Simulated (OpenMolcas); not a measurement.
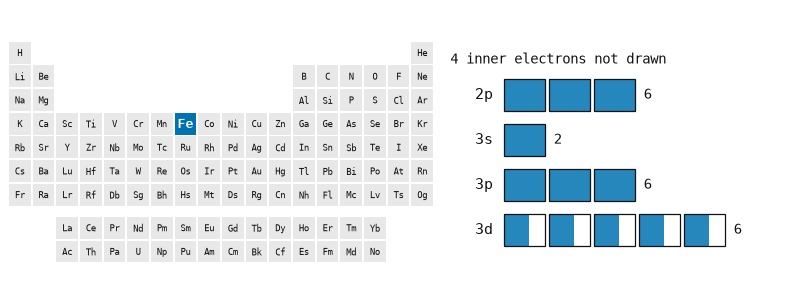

**Figure 1.** Left, the place of iron in the periodic table; right, the outer shells of the leading configuration of the lowest level: a box for each of the 2l + 1 orbitals, shaded by the share of the shell that is filled, with the electron count at the right.

**Fe²⁺: multiconfigurational calculation (part 1 of 2)**

- system: Fe²⁺, among 2 point charges of −1 e at 1.6 Å, linear (D∞h), whose field is part of the energies.
- method: state-averaged CASSCF, active space 6 electrons in the shell 3d, basis ANO-RCC-VDZP, DKH2 scalar Hamiltonian, spin-orbit coupling by RASSI with atomic mean-field integrals (OpenMolcas)

### Input file
```
&GATEWAY
Coord
1

Fe 0.0 0.0 0.0
Basis=ANO-RCC-VDZP
Group=XYZ
NoMove
AngMom=0.0 0.0 0.0
AMFI
XField
1 Angstrom 0
0.000000 0.000000 1.600000 -1.000000
&SEWARD
&RASSCF
FileOrb=start.orb
Symmetry=1
Spin=5
nActEl=6 0 0
Inactive=3 6
Ras2=5 0
CIRoot=5 5 1
SDav=5
CIMx=300
Iter=120 100
PrWF=0.3
OrbListing=Nothing
MaxOrb=0
>>> COPY $Project.JobIph JOB001
&RASSCF
FileOrb=start.orb
Symmetry=1
Spin=3
nActEl=6 0 0
Inactive=3 6
Ras2=5 0
CIRoot=45 45 1
SDav=45
CIMx=300
Iter=120 100
PrWF=0.3
OrbListing=Nothing
MaxOrb=0
>>> COPY $Project.JobIph JOB002
&RASSCF
FileOrb=start.orb
Symmetry=1
Spin=1
nActEl=6 0 0
Inactive=3 6
Ras2=5 0
CIRoot=50 50 1
SDav=50
CIMx=300
Iter=120 100
PrWF=0.3
OrbListing=Nothing
MaxOrb=0
>>> COPY $Project.JobIph JOB003
&RASSI
NrOfJobIphs=3 5 45 50
1 2 3 4 5
1 2 3 4 5 6 7 8 9 10 11 12 13 14 15 16 17 18 19 20 21 22 23 24 25 26 27
28 29 30 31 32 33 34 35 36 37 38 39 40 41 42 43 44 45
1 2 3 4 5 6 7 8 9 10 11 12 13 14 15 16 17 18 19 20 21 22 23 24 25 26 27
28 29 30 31 32 33 34 35 36 37 38 39 40 41 42 43 44 45 46 47 48 49 50
IphNames
JOB001
JOB002
JOB003
EJob
SpinOrbit
DIPRint=1.0
SOCoupling=1000.0
Subsets=2
Property=9
'ANGMOM' 1 'ANGMOM' 2 'ANGMOM' 3 'MLTPL  1' 1 'MLTPL  1' 2 'MLTPL  1' 3
'AMFI' 1 'AMFI' 2 'AMFI' 3
SOProperty=3
'ANGMOM' 1 'ANGMOM' 2 'ANGMOM' 3
```

The file start.orb holds starting orbitals from an earlier step. A driver script formed the levels outside the program, from RASSI's spin-orbit matrix and the active-space energies, averaged over the components of each term or state.

Hardware: 1 CPU thread, shared host.

Run as:
```bash
OMP_NUM_THREADS=1 MOLCAS_MEM=1689 MOLCAS_PROJECT=a pymolcas a.inp > a.log  # once for each step of the input, in one work folder
```

### Output (extracts)
```
--- SEWARD ---
Basis set label: FE.ANO-RCC...5S4P2D1F.

      Electronic valence basis set:
      ------------------
      Associated Effective Charge  26.000000 au
      Associated Actual Charge     26.000000 au
      Nuclear Model: Point charge

      Shell  nPrim  nBasis  Cartesian Spherical Contaminant
         s      21       5        X
         p      15       4        X
         d      10       2                 X
         f       6       1                 X
                  Relativistic Douglas-Kroll-Hess integrals:
                    - DKH order of Hamiltonian: 2
                    - DKH order of Properties : 0
                  Atomic mean-field integrals
--- RASSCF ---
Wave function specifications:
      -----------------------------

      Number of closed shell electrons          18
      Number of electrons in active shells       6
      Max number of holes in RAS1 space          0
      Max nr of electrons in RAS3 space          0
      Number of inactive orbitals                9
      Number of active orbitals                  5
      Number of secondary orbitals              20
      Spin quantum number                      2.0
      State symmetry                             1
Orbital specifications:
      -----------------------

      Symmetry species                           1   2
                                                ag  au
      Frozen orbitals                            0   0
      Inactive orbitals                          3   6
      Active orbitals                            5   0
      RAS1 orbitals                              0   0
      RAS2 orbitals                              5   0
      RAS3 orbitals                              0   0
      Secondary orbitals                         7  13
      Deleted orbitals                           0   0
      Number of basis functions                 15  19
      Number of CSFs                             5
      Number of root(s) required                 5
      Iter CI   SX   CI       RASSCF       Energy    max ROT     max BLB   max BLB  Level Ln srch  Step   QN
          iter iter root      energy       change     param      element    value   shift minimum  type update
 Nr of preliminary CI iterations:   1
      Total energies have been shifted. Add                -1000.00 au
        1   1    6    0  -271.80509956    0.00E+00  -9.98E-02    6  13 1  2.10E-01*  0.12   0.00    SX    NO
        2   1    7    0  -271.84274298   -3.76E-02*  6.03E-02    5  11 2  1.60E-01*  0.29   0.00    SX    NO
        3   1    6    0  -271.85467160   -1.19E-02* -3.36E-02    6  12 2 -9.68E-02*  0.15   0.00    SX    NO
        4   1    6    0  -271.85819981   -3.53E-03*  2.69E-02    5  11 2  6.82E-02*  0.24   0.00    SX    NO
        5   1    6    0  -271.86029520   -2.10E-03*  1.05E-02    6  12 2 -5.11E-02*  0.17   0.59    LS   YES
        6   1    6    0  -271.86225460   -1.96E-03*  6.41E-03    6  12 2 -5.19E-03*  0.19   1.05    QN   YES
        7   1    5    0  -271.86232515   -7.05E-05*  5.31E-03    6   9 1  1.99E-03*  0.19   1.84    LS   YES
        8   1    5    0  -271.86234360   -1.85E-05* -1.32E-03    6  12 2  1.88E-03*  0.19   1.01    QN   YES
        9   1    5    0  -271.86234729   -3.69E-06*  1.98E-04    6  13 1 -3.35E-04*  0.19   1.14    QN   YES
       10   1    4    0  -271.86234738   -8.91E-08* -2.23E-05    6  13 1 -3.06E-05   0.19   1.08    QN   YES
       11   1    3    0  -271.86234738   -1.75E-09   3.32E-06    5  11 2 -4.74E-06   0.19   1.14    QN   YES
      Convergence after 11 iterations
       12   1    3    0  -271.86234738   -3.84E-11   3.32E-06    5  11 2 -3.01E-07   0.19   1.14    QN   YES
      Natural orbitals and occupation numbers for root  1
      sym 1:   1.000000   2.000000   1.000000   1.000000   1.000000
      Natural orbitals and occupation numbers for root  2
      sym 1:   2.000000   1.000000   1.000000   1.000000   1.000000
      Natural orbitals and occupation numbers for root  3
      sym 1:   1.000000   1.000000   1.000000   1.000000   2.000000
::    RASSCF root number  1 Total energy:  -1271.88850434
::    RASSCF root number  2 Total energy:  -1271.88850434
::    RASSCF root number  3 Total energy:  -1271.85072992
::    RASSCF root number  4 Total energy:  -1271.85072992
::    RASSCF root number  5 Total energy:  -1271.83326840
--- RASSCF ---
Wave function specifications:
      -----------------------------

      Number of closed shell electrons          18
      Number of electrons in active shells       6
      Max number of holes in RAS1 space          0
      Max nr of electrons in RAS3 space          0
      Number of inactive orbitals                9
      Number of active orbitals                  5
      Number of secondary orbitals              20
      Spin quantum number                      1.0
      State symmetry                             1
Orbital specifications:
      -----------------------

      Symmetry species                           1   2
                                                ag  au
      Frozen orbitals                            0   0
      Inactive orbitals                          3   6
      Active orbitals                            5   0
      RAS1 orbitals                              0   0
      RAS2 orbitals                              5   0
      RAS3 orbitals                              0   0
      Secondary orbitals                         7  13
      Deleted orbitals                           0   0
      Number of basis functions                 15  19
      Number of CSFs                            45
      Number of root(s) required                45
      Iter CI   SX   CI       RASSCF       Energy    max ROT     max BLB   max BLB  Level Ln srch  Step   QN
          iter iter root      energy       change     param      element    value   shift minimum  type update
 Nr of preliminary CI iterations:   1
      Total energies have been shifted. Add                -1000.00 au
        1   1    6    0  -271.70894775    0.00E+00  -1.41E-02    6  13 1 -1.90E-02*  0.18   0.00    SX    NO
        2   1    6    0  -271.70953993   -5.92E-04*  5.69E-03    6  12 2 -2.35E-02*  0.16   0.00    SX    NO
        3   1    6    0  -271.70967633   -1.36E-04*  6.03E-03    5  10 2  1.33E-02*  0.18   0.00    SX    NO
        4   1    6    0  -271.70975073   -7.44E-05*  3.63E-03    6  12 2 -1.17E-02*  0.16   0.00    SX    NO
        5   1    6    0  -271.70979235   -4.16E-05*  1.58E-03    5  10 2  8.77E-03*  0.17   0.56    LS   YES
        6   1    5    0  -271.70985947   -6.71E-05*  6.40E-04    6   9 1  3.87E-04*  0.17   1.01    QN   YES
        7   1    5    0  -271.70986002   -5.48E-07*  6.37E-04    6   9 1  1.92E-04*  0.17   2.00    LS   YES
        8   1    4    0  -271.70986020   -1.82E-07*  2.58E-05    7  14 1  6.01E-05   0.17   1.00    QN   YES
        9   1    3    0  -271.70986021   -1.05E-08* -4.90E-06    4  11 2  1.65E-05   0.17   1.14    QN   YES
       10   1    3    0  -271.70986021   -3.36E-10  -4.21E-07    5  10 2  2.41E-06   0.17   1.08    QN   YES
      Convergence after 10 iterations
       11   1    3    0  -271.70986021   -5.23E-12  -4.21E-07    6  13 1 -1.63E-07   0.17   1.08    QN   YES
      Natural orbitals and occupation numbers for root  1
      sym 1:   1.463999   0.318836   1.376583   1.376583   1.463999
      Natural orbitals and occupation numbers for root  2
      sym 1:   1.463999   0.318836   1.376583   1.376583   1.463999
      Natural orbitals and occupation numbers for root  3
      sym 1:   1.247904   1.468169   0.567852   1.247904   1.468169
::    RASSCF root number  1 Total energy:  -1271.78594620
::    RASSCF root number  2 Total energy:  -1271.78594620
::    RASSCF root number  3 Total energy:  -1271.78246253
::    RASSCF root number  4 Total energy:  -1271.78041325
::    RASSCF root number  5 Total energy:  -1271.78041325
::    RASSCF root number  6 Total energy:  -1271.77963650
::    RASSCF root number  7 Total energy:  -1271.77963650
::    RASSCF root number  8 Total energy:  -1271.77428086
::    RASSCF root number  9 Total energy:  -1271.77428086
::    RASSCF root number 10 Total energy:  -1271.76580263
::    RASSCF root number 11 Total energy:  -1271.76556233
::    RASSCF root number 12 Total energy:  -1271.76556233
::    RASSCF root number 13 Total energy:  -1271.75686561
::    RASSCF root number 14 Total energy:  -1271.75686561
::    RASSCF root number 15 Total energy:  -1271.75307469
::    RASSCF root number 16 Total energy:  -1271.75307469
::    RASSCF root number 17 Total energy:  -1271.75064344
::    RASSCF root number 18 Total energy:  -1271.75064344
::    RASSCF root number 19 Total energy:  -1271.74555297
::    RASSCF root number 20 Total energy:  -1271.74328834
::    RASSCF root number 21 Total energy:  -1271.74328834
::    RASSCF root number 22 Total energy:  -1271.74221674
::    RASSCF root number 23 Total energy:  -1271.73750819
::    RASSCF root number 24 Total energy:  -1271.73750819
::    RASSCF root number 25 Total energy:  -1271.73629308
::    RASSCF root number 26 Total energy:  -1271.73629308
::    RASSCF root number 27 Total energy:  -1271.72812728
::    RASSCF root number 28 Total energy:  -1271.72812728
::    RASSCF root number 29 Total energy:  -1271.72139150
::    RASSCF root number 30 Total energy:  -1271.72139150
--- RASSCF ---
Wave function specifications:
      -----------------------------

      Number of closed shell electrons          18
      Number of electrons in active shells       6
      Max number of holes in RAS1 space          0
      Max nr of electrons in RAS3 space          0
      Number of inactive orbitals                9
      Number of active orbitals                  5
      Number of secondary orbitals              20
      Spin quantum number                      0.0
      State symmetry                             1
Orbital specifications:
      -----------------------

      Symmetry species                           1   2
                                                ag  au
      Frozen orbitals                            0   0
      Inactive orbitals                          3   6
      Active orbitals                            5   0
      RAS1 orbitals                              0   0
      RAS2 orbitals                              5   0
      RAS3 orbitals                              0   0
      Secondary orbitals                         7  13
      Deleted orbitals                           0   0
      Number of basis functions                 15  19
      Number of CSFs                            50
      Number of root(s) required                50
      Iter CI   SX   CI       RASSCF       Energy    max ROT     max BLB   max BLB  Level Ln srch  Step   QN
          iter iter root      energy       change     param      element    value   shift minimum  type update
 Nr of preliminary CI iterations:   1
      Total energies have been shifted. Add                -1000.00 au
        1   1    6    0  -271.63407132    0.00E+00   4.67E-03    7  15 1  6.53E-03*  0.16   0.00    SX    NO
        2   1    6    0  -271.63421012   -1.39E-04* -2.65E-03    6  12 2 -1.20E-02*  0.14   0.00    SX    NO
        3   1    6    0  -271.63424319   -3.31E-05* -2.16E-03    5  10 2  7.26E-03*  0.15   0.00    SX    NO
        4   1    6    0  -271.63426230   -1.91E-05* -1.80E-03    6  12 2 -6.51E-03*  0.14   0.00    SX    NO
        5   1    6    0  -271.63427406   -1.18E-05* -8.05E-04    5  10 2  5.10E-03*  0.15   0.55    LS   YES
        6   1    5    0  -271.63429713   -2.31E-05* -1.95E-04    5   9 1 -1.16E-04*  0.15   1.01    QN   YES
        7   1    4    0  -271.63429725   -1.29E-07* -1.96E-04    5   9 1 -5.80E-05   0.15   2.00    LS   YES
        8   1    4    0  -271.63429730   -4.33E-08* -8.35E-06    4  12 1  1.89E-05   0.15   1.00    QN   YES
        9   1    3    0  -271.63429730   -1.60E-09  -1.59E-06    5  10 2  7.04E-06   0.15   1.16    QN   YES
      Convergence after  9 iterations
       10   1    3    0  -271.63429730   -5.39E-11  -1.59E-06    5  10 2  6.98E-07   0.15   1.16    QN   YES
      Natural orbitals and occupation numbers for root  1
      sym 1:   1.542313   0.744212   1.085582   1.542313   1.085582
      Natural orbitals and occupation numbers for root  2
      sym 1:   1.564630   1.129319   0.806572   1.528067   0.971411
      Natural orbitals and occupation numbers for root  3
      sym 1:   1.564630   0.806572   0.971411   1.528067   1.129319
::    RASSCF root number  1 Total energy:  -1271.73824019
::    RASSCF root number  2 Total energy:  -1271.73642672
::    RASSCF root number  3 Total energy:  -1271.73642672
::    RASSCF root number  4 Total energy:  -1271.73255011
::    RASSCF root number  5 Total energy:  -1271.73255011
::    RASSCF root number  6 Total energy:  -1271.72674136
::    RASSCF root number  7 Total energy:  -1271.72674136
::    RASSCF root number  8 Total energy:  -1271.72140467
::    RASSCF root number  9 Total energy:  -1271.72140467
::    RASSCF root number 10 Total energy:  -1271.71667774
::    RASSCF root number 11 Total energy:  -1271.71667774
::    RASSCF root number 12 Total energy:  -1271.71251372
::    RASSCF root number 13 Total energy:  -1271.71251372
::    RASSCF root number 14 Total energy:  -1271.70864484
::    RASSCF root number 15 Total energy:  -1271.70864484
::    RASSCF root number 16 Total energy:  -1271.70826457
::    RASSCF root number 17 Total energy:  -1271.70427493
::    RASSCF root number 18 Total energy:  -1271.70427493
::    RASSCF root number 19 Total energy:  -1271.70340864
::    RASSCF root number 20 Total energy:  -1271.70340864
::    RASSCF root number 21 Total energy:  -1271.69640701
::    RASSCF root number 22 Total energy:  -1271.68470578
::    RASSCF root number 23 Total energy:  -1271.68470578
::    RASSCF root number 24 Total energy:  -1271.67622276
::    RASSCF root number 25 Total energy:  -1271.67622276
::    RASSCF root number 26 Total energy:  -1271.67176295
::    RASSCF root number 27 Total energy:  -1271.67176295
::    RASSCF root number 28 Total energy:  -1271.65987301
::    RASSCF root number 29 Total energy:  -1271.65413210
::    RASSCF root number 30 Total energy:  -1271.64516024
```

(Continued in part 2.) Outcome of the run: converged.

Time and hardware: the OpenMolcas run behind this took 25 s of wall time on one thread (processor not recorded).
